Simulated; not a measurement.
**One crystal, many levels of theory: ZrBrN (layers cut from the bulk crystal)**

Aim: the gap of ZrBrN (layers cut from the bulk crystal) at several levels of theory on one structure, with the time that each takes.

Method: density functionals, hybrids and G0W0, plane waves, PAW.

## 1. Starting point

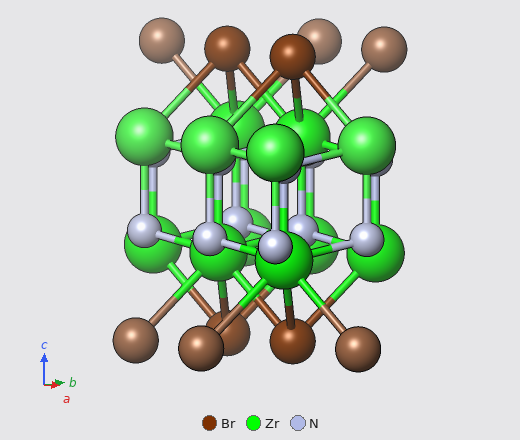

The starting structure, seen from the side, with the c axis up (bromine brown, zirconium green, nitrogen light blue). 2×1×1 cells are drawn. Some periodic images of atoms are drawn too.

The cell holds 6 atoms: 2 Br, 2 Zr and 2 N. Its edges and angles: a = 3.635 Å, b = 3.635 Å, c = 36.300 Å, α = 90.0°, β = 90.0°, γ = 120.0°. It derives from ZrBrN. Vacuum lies along c.

The structure was relaxed with PBE-D3(BJ). At the settings of the band run the largest force is still 0.12 eV/Å. The runs that relaxed it are not among those shown. The default PAW set here is soft_2. Its files were made with PBE. The Coulomb interaction is cut off across the vacuum.

## 2. PBE on the 6×6×1 mesh

Levels along a band path and on the mesh show where this functional puts the band edges.

This step: DFT, PBE, plane waves, PAW.

Input file input.yaml:

```yaml
crystal:
  lattice:
    - [3.6348908642, 1.0e-10, 0.0]
    - [-1.8174454322, 3.1479078283, 0.0]
    - [0.0, 0.0, 36.3]
  atoms:
    - { symbol: Br, position: [0.6076301933, 0.3923698067, 0.4095455104] }
    - { symbol: Zr, position: [0.9409635267, 0.0590364733, 0.4642049077] }
    - { symbol: "N", position: [0.27429686, 0.72570314, 0.4761187423] }
    - { symbol: "N", position: [0.9409635267, 0.0590364733, 0.5238812577] }
    - { symbol: Zr, position: [0.27429686, 0.72570314, 0.5357950923] }
    - { symbol: Br, position: [0.6076301933, 0.3923698067, 0.5904544896] }
  periodic: [true, true, false]
kpoints:
  mp_grid: { grid: [6, 6, 1] }
  band_path:
    path:
      - [0, 0, 0]
      - [0.5, 0, 0]
      - [0.3333333333333, 0.3333333333333, 0]
      - [0, 0, 0]
    npoints: 10
hamiltonian:
  xc: pbe
scf:
  occupations: { method: fermi_dirac, width: 0.02 }
  n_extra_bands: 6
output:
  eigenvalues: true
  forces: true
  stress: true
  write_density: true
  write_potential: true
  elf: true
  volumetric_format: npy
```

On the command line:

```bash
$ dft run input.yaml --threads 4 --pin off --max-ram 17510MiB --backend cpu --events-out ev --progress --plain --runs-dir out
```

Numbers of over 12 decimals in the logs are rounded to 6 here.

Output:

```text
scf.n_extra_bands = 6 over 24 filled bands (N_el = 48.0): the run solves 30 bands
Engine: dft, aarch64-unknown-linux-gnu
Pseudopotentials: kind: paw
Pseudopotential: Br, paw, valence charge 7, recommended cutoff 420 eV (normal), Br.paw
Pseudopotential: Zr, paw, valence charge 12, recommended cutoff 420 eV (normal), Zr.paw
Pseudopotential: N, paw, valence charge 5, recommended cutoff 420 eV (normal), N.paw
Functional definition: PBE
  parameter kappa = 0.804
  parameter beta = 0.066725
  exchange = pbe_x(kappa = kappa, mu = beta*pi^2/3)
  correlation = pbe_c(beta = beta)
Crystal: 6 atoms, lattice volume = 415.356 Å³
Basis set: ecut = 420 eV, 7993 PW (Γ), exchange–correlation on 50×50×486 points (8 copies of the dense FFT grid, shifted against one another)
Bands: 30, of which v1, the nominal top of the filled ones, is band 24 counted from 1 (23 counted from 0)
Symmetry: 12 space group operations
Space group: P-3m1 (ITA 164), of the structure as read, at distance tolerance 7.5e-5 Å
k-points: 7 of 36
Non-local potential: Br, projectors of the file, l = 0: 2, l = 1: 2, l = 2: 2
Non-local potential: Zr, projectors of the file, l = 0: 3, l = 1: 2, l = 2: 2, l = 3: 2
Non-local potential: N, projectors of the file, l = 0: 2, l = 1: 2, l = 2: 1
PAW form: soft (Blöchl's): semilocal exchange-correlation on the pseudo side does not see the compensation charge
PAW one-centre angular grid: Br, 110 points (default); XC on 64 Gauss nodes
PAW one-centre angular grid: Zr, 590 points (default); XC on 64 Gauss nodes
PAW one-centre angular grid: N, 110 points (default); XC on 64 Gauss nodes
Initial density: superposition of atomic densities (neutral atoms: chi_scale 0, normalization atom), corrected by the library's trained network
Initial wavefunctions: pseudopotential atomic-orbital guess
Functional: x = pbe(κ = 0.804, μ = 0.219515), c = pbe(β = 0.066725)
SCF iter   1: F=—  HF=-14711.938044 eV  |F-HF|=—  |Δ(HF+E_count)|=         —  Δρ=1.61e-3  dr2=1.03e-2  ethr=1.77e-3  ⟨swp⟩=14.4  Hψ=1635  notcnv=0
preconditioner: auto → Resta (q_TF=auto, 1.904 Å⁻¹)  ε∞=2.3  [insulator: Δε(μ)=1.663 eV  Ē_g=9.120 eV  σ=0.020 eV  W_gap=1.00  n_scr=22 (ndim 8)  ℏωp=10.3 eV  f_vac=0.718  D(μ)=0.00/eV (n_scr^D=0)  ε∞_Penn≈2.3  vacuum switching on, ρ_ref=6.0e-3 e/Å³]
SCF iter   2: F=—  HF=-14711.941112 eV  |F-HF|=—  |Δ(HF+E_count)|=   3.07e-3  Δρ=8.96e-4  dr2=2.24e-3  ethr=2.14e-5  ⟨swp⟩=4.6  Hψ=608  notcnv=0  defer=12
SCF iter   3: F=—  HF=-14711.942041 eV  |F-HF|=—  |Δ(HF+E_count)|=   9.29e-4  Δρ=4.81e-4  dr2=5.84e-4  ethr=4.67e-6  ⟨swp⟩=3.0  Hψ=376  notcnv=0  defer=12
SCF iter   4: F=—  HF=-14711.942781 eV  |F-HF|=—  |Δ(HF+E_count)|=   7.40e-4  Δρ=2.28e-4  dr2=3.26e-4  ethr=1.22e-6  ⟨swp⟩=2.7  Hψ=405  notcnv=0  defer=12
SCF iter   5: F=—  HF=-14711.943081 eV  |F-HF|=—  |Δ(HF+E_count)|=   3.00e-4  Δρ=5.84e-5  dr2=1.32e-5  ethr=6.79e-7  ⟨swp⟩=3.6  Hψ=385  notcnv=0  defer=12
SCF iter   6: F=—  HF=-14711.943326 eV  |F-HF|=—  |Δ(HF+E_count)|=   2.45e-4  Δρ=1.47e-5  dr2=8.87e-7  ethr=2.75e-8  ⟨swp⟩=3.0  Hψ=423  notcnv=0  defer=12
SCF iter   7: F=-14711.943327 eV  HF=-14711.943327 eV  |F-HF|=2.34e-7  |Δ(HF+E_count)|=   4.33e-7  Δρ=3.17e-6  dr2=7.60e-8  ethr=2.08e-10  ⟨swp⟩=23.9  Hψ=2790  notcnv=0
SCF 1 converged in 7 iterations: F = -14711.943327 eV  dr2 = 7.60e-8
[...]
NSCF: frozen V_eff on 31 k-points
WARN: The input density's exchange-correlation potential varies sharply where the density is thin. Do not read a vacuum level from v_tot or v_xc, or from such a field of the output density. On a cell that repeats whose density bears no net charge and no dipole along the vacuum's axis use v_es (v_loc + v_h of the components); under efield.dipole_correction with no amplitude use v_es + v_field, which holds any external [...]
SCF converged after 7 iterations
Free energy (F): -14711.943327 eV
Harris-Foulkes:  -14711.943327 eV  (|F-HF|=2.34e-7)
Internal energy: -14711.943327 eV  (E = F + TS)
E sigma→0 (E₀):  -14711.943327 eV
Fermi energy:    -5.462997 eV
--- Per-component energies (eV) ---
  E_band       = -976.682044
  E_kinetic    = 1199.172958
  E_local      = -123607.607814  (includes V_loc(G=0)·N_el)
  E_nonlocal   = 386.877128
  E_hartree    = 61005.598543
  E_xc         = -976.316725
  E_vxc        = -746.771456  (∫ρ·V_xc dr)
  E_paw        = -10653.916243  (= ΣΔE_a)
  E_vpaw       = -219.483669  (= ΣTr[D̂ρ^β])
  E_aug_tail   = 0.000248  (compensation charges beyond the density's cutoff)
  E_ewald      = 57934.248578
  E_smearing   = -0.000000  (= −TS)
  E_closure    = -0.000000  (closes the sum)
  Σ components = -14711.943327   (vs F -14711.943327, Δ=0.00e0)
--- Forces (eV/Å), atoms counted from 1 ---
  atom   1  Br    -0.00000000     0.00000000    -0.12233625
  atom   2  Zr    -0.00000000     0.00000000    -0.07787657
  atom   3  N      0.00000000    -0.00000000    -0.01931339
  atom   4  N     -0.00000000     0.00000000     0.01931339
  atom   5  Zr     0.00000000    -0.00000000     0.07787657
  atom   6  Br     0.00000000    -0.00000000     0.12233625
  max |Σ_I F_I| component: 4.63e-17 eV/Å
--- 2D stress c σ (N/m, compression-positive) ---
        2.399722       0.000000       0.000000
       -0.000000       2.399722       0.000000
        0.000000       0.000000       0.000000
  P = ½ c Tr σ = 2.3997 N/m
--- Band table (eV; the first three rows and the last of 7) ---
  k-point 0: bands = [... 20 lower, -6.8903, -6.7755, -6.7755, -6.3031, -3.5780, -3.5780, -2.8946, -2.5294, ... 2 higher]
  k-point 1: bands = [... 20 lower, -7.7309, -7.2485, -6.9909, -6.4280, -3.3897, -3.2852, -2.7630, -2.3384, ... 2 higher]
  k-point 2: bands = [... 20 lower, -7.8176, -7.7355, -7.3524, -6.9264, -3.1053, -2.8065, -2.3862, -2.0423, ... 2 higher]
  k-point 6: bands = [... 20 lower, -8.4939, -7.7460, -7.7460, -6.6584, -4.6092, -3.5028, -1.8599, -1.8599, ... 2 higher]
```

It took 5.1 s on 4 threads of Arm Neoverse V1, shared host; peak memory 0.79 GiB.

Numbers from this step:

| Item | Value |
| --- | --- |
| filled bands | 24 |
| gap | 1.660 eV |
| valence top at | k = (0.033, 0.033, 0.000) |
| conduction bottom at | K |
| least direct gap | 2.049 eV |
| cell height | 36.3 Å |
| thickness between outer atoms | 6.567 Å |
| ionisation potential (top face) | 6.269 eV |
| electron affinity (top face) | 4.609 eV |

Over mesh and path the gap is 1.660 eV, from k = (0.033, 0.033, 0.000) to k = (0.333, 0.333, 0.000). The least direct gap found is 2.049 eV, at k = (0.333, 0.333, 0.000). On the 6×6×1 mesh alone the same run gives 1.694 eV, so that mesh misses an edge of PBE: 1.694 − 1.660 = +0.034 eV. The program's warnings for this run: xc potential rough in thin density.

## 3. PBE+SOC on the 6×6×1 mesh

This run has two-component orbitals with spin-orbit coupling.

This step: DFT, PBE with spin-orbit coupling, plane waves, PAW.

Changes to input.yaml since step 2:

```diff
@@ -17,7 +17,7 @@
     path:
-      - [0, 0, 0]
-      - [0.5, 0, 0]
-      - [0.3333333333333, 0.3333333333333, 0]
-      - [0, 0, 0]
-    npoints: 10
+      - [0.0, 0.0, 0.0]
+      - [0.5, 0.0, 0.0]
+      - [0.3333333333, 0.3333333333, 0.0]
+      - [0.0333333333, 0.0333333333, 0.0]
+    npoints: 1
 hamiltonian:
@@ -25,4 +25,7 @@
 scf:
-  occupations: { method: fermi_dirac, width: 0.02 }
-  n_extra_bands: 6
+  occupations: { method: fixed }
+  n_extra_bands: 12
+magnetization:
+  noncollinear: true
+  spin_orbit: true
 output:
```

Output:

```text
[...]
non-collinear run that drives no moment, with spin-orbit: no starting moment large enough to seed its density (crystal.atoms[].spin), no starting occupations that ask for one, no magnetisation constraint and no magnetic field, so the semilocal B_xc is pinned to zero
Crystal: 6 atoms, lattice volume = 415.356 Å³
Basis set: ecut = 420 eV, 7993 PW (Γ), exchange–correlation on 50×50×486 points (8 copies of the dense FFT grid, shifted against one another)
Bands: 60, of which v1, the nominal top of the filled ones, is band 48 counted from 1 (47 counted from 0)
Symmetry: 12 space group operations + 12 with time reversal
[...]
k-points: 7 of 36
Projection manifold: j_resolved (fully-relativistic pseudo-atomic orbitals)
[...]
atom   2  Zr    -0.00000000     0.00000000    -0.07339003
  atom   3  N      0.00000000    -0.00000000    -0.02025383
  atom   4  N     -0.00000000     0.00000000     0.02025383
  atom   5  Zr     0.00000000    -0.00000000     0.07339003
  atom   6  Br     0.00000000    -0.00000000     0.12571176
  max |Σ_I F_I| component: 2.78e-17 eV/Å
--- 2D stress c σ (N/m, compression-positive) ---
        2.400275       0.000000       0.000000
        0.000000       2.400275       0.000000
        0.000000       0.000000       0.000000
  P = ½ c Tr σ = 2.4003 N/m
--- Band table (eV; the first three rows and the last of 7) ---
  k-point 0: bands = [... 44 lower, -6.5908, -6.5908, -6.2814, -6.2814, -3.5836, -3.5836, -3.5599, -3.5599, ... 8 higher]
  k-point 1: bands = [... 44 lower, -6.9729, -6.9729, -6.4049, -6.4049, -3.3837, -3.3837, -3.2792, -3.2792, ... 8 higher]
  k-point 2: bands = [... 44 lower, -7.3421, -7.3421, -6.9027, -6.9027, -3.1009, -3.1009, -2.7997, -2.7997, ... 8 higher]
  k-point 6: bands = [... 44 lower, -7.6816, -7.6816, -6.6518, -6.6518, -4.6040, -4.6040, -3.4946, -3.4946, ... 8 higher]
[key lines of the parts left out:]
SCF converged after 9 iterations
Magnetization: |M| = 0.0000 μB,  M = (+0.0000, +0.0000, +0.0000) μB
Free energy (F): -14714.370535 eV
Fermi energy:    -6.281416 eV
```

It took 23 s on 4 threads; peak memory 1.9 GiB; 92 s of CPU time.

This step gave:

- gap: 1.640 eV
- valence top at: k = (0.033, 0.033, 0.000)
- conduction bottom at: K
- least direct gap: 2.048 eV
- cell height: 36.3 Å
- thickness between outer atoms: 6.567 Å
- ionisation potential (top face): 6.244 eV
- electron affinity (top face): 4.604 eV

Over mesh and listed points the gap is 1.640 eV, from k = (0.033, 0.033, 0.000) to k = (0.333, 0.333, 0.000). The least direct gap found is 2.048 eV, at k = (0.333, 0.333, 0.000). On the 6×6×1 mesh alone the same run gives 1.677 eV, so that mesh misses an edge of PBE+SOC: 1.677 − 1.640 = +0.037 eV. PBE+SOC against PBE: 1.640 − 1.660 = −0.020 eV, with the same mesh, set of files (read in its fully relativistic form for the spin-orbit run) and cutoff, and both edges at the same k points. The spin-orbit run sees mesh and listed points alone, so its gap is an upper bound: the coupling can move an edge off these points, and the change over the zone, its sign included where it is small, is not known.

## 4. HSE06 on the 6×6×1 mesh

HSE06 mixes in a quarter of exact exchange at short range.

This step: DFT, HSE06, plane waves, PAW.

Changes to input.yaml since step 3:

```diff
@@ -23,16 +23,7 @@
 hamiltonian:
-  xc: pbe
+  xc: hse06
 scf:
   occupations: { method: fixed }
-  n_extra_bands: 12
-magnetization:
-  noncollinear: true
-  spin_orbit: true
+  n_extra_bands: 6
 output:
   eigenvalues: true
-  forces: true
-  stress: true
-  write_density: true
-  write_potential: true
-  elf: true
-  volumetric_format: npy
```

Output:

```text
[...]
davidson cushion auto → on  (no smearing: the cushion is to keep the highest requested band from converging to the state above it; pin scf.eigensolver.cushion to override)
Crystal: 6 atoms, lattice volume = 415.356 Å³
Basis set: ecut = 420 eV, 7993 PW (Γ)
Bands: 30, of which v1, the nominal top of the filled ones, is band 24 counted from 1 (23 counted from 0)
Symmetry: 12 space group operations
[...]
k-points: 7 of 36
[...]
k-point 0: bands = [... 20 lower, -7.6938, -7.5872, -7.5872, -7.0267, -3.1788, -3.1788, -2.6997, -2.0468, ... 2 higher]
  k-point 1: bands = [... 20 lower, -8.5954, -8.0673, -7.8130, -7.1732, -2.9995, -2.9221, -2.3789, -1.8371, ... 2 higher]
  k-point 2: bands = [... 20 lower, -8.7101, -8.6022, -8.2041, -7.7356, -2.6998, -2.4246, -1.9726, -1.5095, ... 2 higher]
  k-point 6: bands = [... 20 lower, -9.4715, -8.6583, -8.6583, -7.4950, -4.4218, -3.1623, -1.3866, -1.3866, ... 2 higher]
  the weakly bound empty levels are not read free of the cell's end (exact_exchange)
[key lines of the parts left out:]
Free energy (F): -14720.597237 eV
Fermi energy:    -7.026663 eV
```

Elapsed: 2.2 min, on 4 threads; peak memory 6.6 GiB.

Numbers from this step:

- gap: 2.576 eV
- valence top at: k = (0.033, 0.033, 0.000)
- conduction bottom at: K
- least direct gap: 3.073 eV
- ionisation potential (top face): 6.998 eV
- electron affinity (top face): 4.422 eV
- exact-exchange fraction: 0.25

Over mesh and listed points the gap is 2.576 eV, from k = (0.033, 0.033, 0.000) to k = (0.333, 0.333, 0.000). The least direct gap found is 3.073 eV, at k = (0.333, 0.333, 0.000). On the 6×6×1 mesh alone the same run gives 2.605 eV, so that mesh misses an edge of HSE06: 2.605 − 2.576 = +0.029 eV. HSE06 against PBE: 2.576 − 1.660 = +0.916 eV, with the same mesh, files and cutoff, and both edges at the same k points.

(Continued in part 2 of 2.)

[Paths, hosts, dates, memory and timing lines, banners, echoed tables and standing remarks are left out of the program output.]

[Logs are printed without paths, hosts, clocks, repeated set-up lines and the standing remarks that a program may print on its own settings, such as how far it seeks lower states.]

[Runs of the session that timed out or met a known fault of the program may be left out.]

[Cells called generated may have been cut or substituted from an entry of the Crystallography Open Database or the Materials Project.]

[Hosts, paths, dates, database ids (printed as entryN), source tags and the programs' standing remarks are cut or masked in the printed files.]
